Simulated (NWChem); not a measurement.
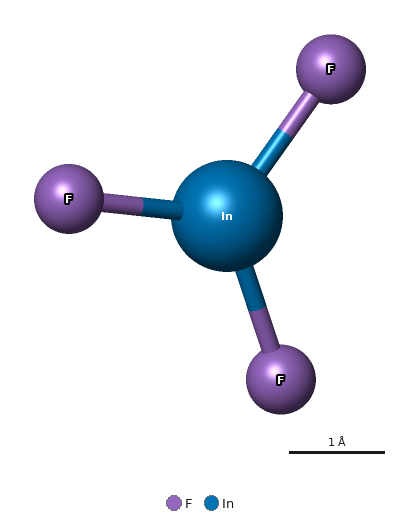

Figure 1. The structure (ball-and-stick view, seen at a tilt). Sticks mark near contacts. Bond lengths as drawn: F–In 1.92 Å.

**Run report: InF3, excited-state calculation (part 1 of 2)**

- system: InF3, SMILES [F][In]([F])[F]
- method: TDDFT (SVWN-RPA)/x2c-SVPall-2c, UKS, DKH3, COSMO solvent water (NWChem 7.3.0)

The geometry comes from this level: PBE0-D4/def2-TZVP.

**Output**
```
Northwest Computational Chemistry Package (NWChem) 7.3.0
             --------------------------------------------------------

           Job information
           ---------------

    nwchem branch   = 7.3.0
    use scalapack   = T
    input           = f3in.nw
    prefix          = f3in.
    data base       = ./f3in.db
    status          = startup
    nproc           =        1

           Memory information
           ------------------

    heap     =     28835840 doubles =      220.0 Mbytes
    stack    =    115343357 doubles =      880.0 Mbytes
    global   =    144179200 doubles =     1100.0 Mbytes (distinct from heap & stack)
    total    =    288358397 doubles =     2200.0 Mbytes
    verify   = yes
    hardfail = no

           Directory information
           ---------------------

  0 permanent = .
  0 scratch   = .

                                NWChem Input Module
                                -------------------

 Scaling coordinates for geometry "geometry" by  1.889725989
 (inverse scale =  0.529177249)

                             Geometry "geometry" -> ""
                             -------------------------

 Output coordinates in angstroms (scale by  1.889725989 to convert to a.u.)

  No.       Tag          Charge          X              Y              Z
 ---- ---------------- ---------- -------------- -------------- --------------
    1 F                    9.0000    -1.30570000    -0.37550000     1.33980000
    2 In                  49.0000     0.01390000    -0.01510000    -0.00510000
    3 F                    9.0000     1.76810000    -0.77710000     0.14370000
    4 F                    9.0000    -0.42100000     1.10740000    -1.49870000

      Atomic Mass
      -----------

      F                 18.998400
      In               114.904100

 Effective nuclear repulsion energy (a.u.)     403.6546263988

            Nuclear Dipole moment (a.u.)
            ----------------------------
        X                 Y               Z
 ---------------- ---------------- ----------------
     1.9912042742    -2.1669487911    -0.7307570398

            XYZ format geometry
            -------------------
     4
 geometry
 F                    -1.30570000    -0.37550000     1.33980000
 In                    0.01390000    -0.01510000    -0.00510000
 F                     1.76810000    -0.77710000     0.14370000
 F                    -0.42100000     1.10740000    -1.49870000

 ==============================================================================
                                internuclear distances
 ------------------------------------------------------------------------------
       center one      |      center two      | atomic units |  angstroms
 ------------------------------------------------------------------------------
    2 In               |   1 F                |     3.62512  |     1.91833
    3 F                |   2 In               |     3.62512  |     1.91833
    4 F                |   2 In               |     3.62512  |     1.91833
 ------------------------------------------------------------------------------
                         number of included internuclear distances:          3
 ==============================================================================

 ==============================================================================
                                 internuclear angles
 ------------------------------------------------------------------------------
        center 1       |       center 2       |       center 3       |  degrees
 ------------------------------------------------------------------------------
    1 F                |   2 In               |   3 F                |   120.00
    1 F                |   2 In               |   4 F                |   119.99
    3 F                |   2 In               |   4 F                |   120.01
 ------------------------------------------------------------------------------
                            number of included internuclear angles:          3
 ==============================================================================

 Summary of "ao basis" -> "" (spherical)
 ------------------------------------------------------------------------------
       Tag                 Description            Shells   Functions and Types
 ---------------- ------------------------------  ------  ---------------------
 *                       x2c-SVPall-2c                on all atoms

Douglas-Kroll integrals are switched on !

Integrals for the no-pair equation with
Douglas-Kroll Hamiltonian correct to third order in the external potential
will be computed (3rd-order Douglas-Kroll).

                                 NWChem DFT Module
                                 -----------------

                      Basis "ao basis" -> "ao basis" (spherical)
                      -----
  [basis functions not shown]

 Summary of "ao basis" -> "ao basis" (spherical)
 ------------------------------------------------------------------------------
       Tag                 Description            Shells   Functions and Types
 ---------------- ------------------------------  ------  ---------------------
 F                       x2c-SVPall-2c               6       14   3s2p1d
 In                      x2c-SVPall-2c              18       50   6s8p4d

 in cosmo_initialize ...

 solvent parameters
 solvname_short: unkn
 solvname_long:  unknown
 dielec:       78.3550

          ---------------
          -cosmo- solvent
          ---------------
 Cosmo: York-Karplus, doi: 10.1021/jp992097l
 dielectric constant -eps-     =  78.36
 screen = (eps-1)/(eps    )    =   0.98724
 surface charge correction     = lagrangian

   van der Waals surface
 --------------------------

 ---------- ATOMIC COORDINATES (A.U.) ------------ VDWR(ANG.) --
     1   -2.46741522   -0.70959211    2.53185488     1.720
     2    0.02626719   -0.02853486   -0.00963760     2.223
     3    3.34122452   -1.46850607    0.27155362     1.720
     4   -0.79557464    2.09268256   -2.83213234     1.720
 number of segments per atom =         32
 number of   points per atom =         32
 atom (   nspa,  nppa )
 ----------------------
    1 (     23,     0 )       0
    2 (     19,     0 )       0
    3 (     23,     0 )       0
    4 (     23,     0 )       0
 number of -cosmo- surface points =       88
 molecular surface =    100.028 angstrom**2
 molecular volume  =     79.755 angstrom**3
 G(cav/disp)       =      1.360 kcal/mol
 -lineq- algorithm             =   0
 -bem- low  level              =   2
 -bem- from -octahedral-
 gaussian surface charge width =   4.50000
 degree of switching           =   1.00000
 switching function tolerance  =   0.00010
 atomic radii =
 --------------
    1  9.000  1.720
    2 49.000  2.223
    3  9.000  1.720
    4  9.000  1.720
 ...... end of -cosmo- initialization ......

  Caching 1-el integrals
   Time after variat. SCF:      9.5

     ---------------------------------------------
      Total Density - Mulliken Population Analysis
     ---------------------------------------------

    Atom       Charge   Shell Charges
 -----------   ------   -------------------------------------------------------
    1 F    9     9.72   1.99  1.15  0.82  3.54  2.22  0.00
    2 In  49    46.83   2.00  2.00  2.00  1.99  0.39  0.03  0.41  5.56  0.14  5.63  0.26  5.83  0.38  0.09 10.07 -0.06  9.99  0.11
    3 F    9     9.72   1.99  1.15  0.82  3.54  2.22  0.00
    4 F    9     9.72   1.99  1.15  0.82  3.54  2.22  0.00

     --------------------------------------------
      Spin Density - Mulliken Population Analysis
     --------------------------------------------

    Atom       Charge   Shell Charges
 -----------   ------   -------------------------------------------------------
    1 F    9     0.00   0.00  0.00  0.00  0.00  0.00  0.00
    2 In  49     0.00   0.00  0.00  0.00  0.00  0.00  0.00  0.00  0.00  0.00  0.00  0.00  0.00  0.00  0.00  0.00  0.00  0.00  0.00
    3 F    9     0.00   0.00  0.00  0.00  0.00  0.00  0.00
    4 F    9     0.00   0.00  0.00  0.00  0.00  0.00  0.00
   Time prior to 1st pass:      9.5

           Memory utilization after 1st SCF pass:
           Heap Space remaining (MW):        0.00                  18
          Stack Space remaining (MW):      115.34           115342444

   convergence    iter        energy       DeltaE   RMS-Dens  Diis-err    time
 ---------------- ----- ----------------- --------- --------- ---------  ------
     COSMO gas phase
 d= 0,ls=0.0,diis     1  -6173.1782985374 -6.58D+03  2.14D-02  3.10D+00    15.6
                                                     2.14D-02  3.10D+00
 d= 0,ls=0.0,diis     2  -6172.1442250502  1.03D+00  2.06D-02  3.43D+00    21.6
                                                     2.06D-02  3.43D+00
 d= 0,ls=0.0,diis     3  -6172.9180239944 -7.74D-01  7.33D-03  1.49D+00    27.6
                                                     7.33D-03  1.49D+00
 d= 0,ls=0.0,diis     4  -6173.4280591046 -5.10D-01  1.24D-03  6.35D-03    33.5
                                                     1.24D-03  6.35D-03
 d= 0,ls=0.0,diis     5  -6173.4304239036 -2.36D-03  2.71D-04  7.45D-04    39.5
                                                     2.71D-04  7.45D-04
  Resetting Diis
 d= 0,ls=0.0,diis     6  -6173.4307099601 -2.86D-04  2.10D-05  2.75D-05    45.7
                                                     2.10D-05  2.75D-05
 d= 0,ls=0.0,diis     7  -6173.4307172375 -7.28D-06  5.09D-05  3.40D-06    51.9
                                                     5.09D-05  3.40D-06
 d= 0,ls=0.0,diis     8  -6173.4307108674  6.37D-06  3.27D-05  2.15D-05    58.1
                                                     3.27D-05  2.15D-05
 d= 0,ls=0.0,diis     9  -6173.4307185645 -7.70D-06  1.92D-06  2.63D-08    64.3
                                                     1.92D-06  2.63D-08
 d= 0,ls=0.0,diis    10  -6173.4307185712 -6.71D-09  7.73D-07  1.01D-08    70.5
                                                     7.73D-07  1.01D-08

           Memory utilization after 1st SCF pass:
           Heap Space remaining (MW):        0.00                  18
          Stack Space remaining (MW):      115.34           115342444
```

The NWChem run behind this (4 atoms in its input) needed 2.8 min of wall time on one thread of Intel Xeon Platinum 8375C (Ice Lake). Launch command: `nwchem f3in.nw > f3in.out`. The host was shared, so the time is rough.
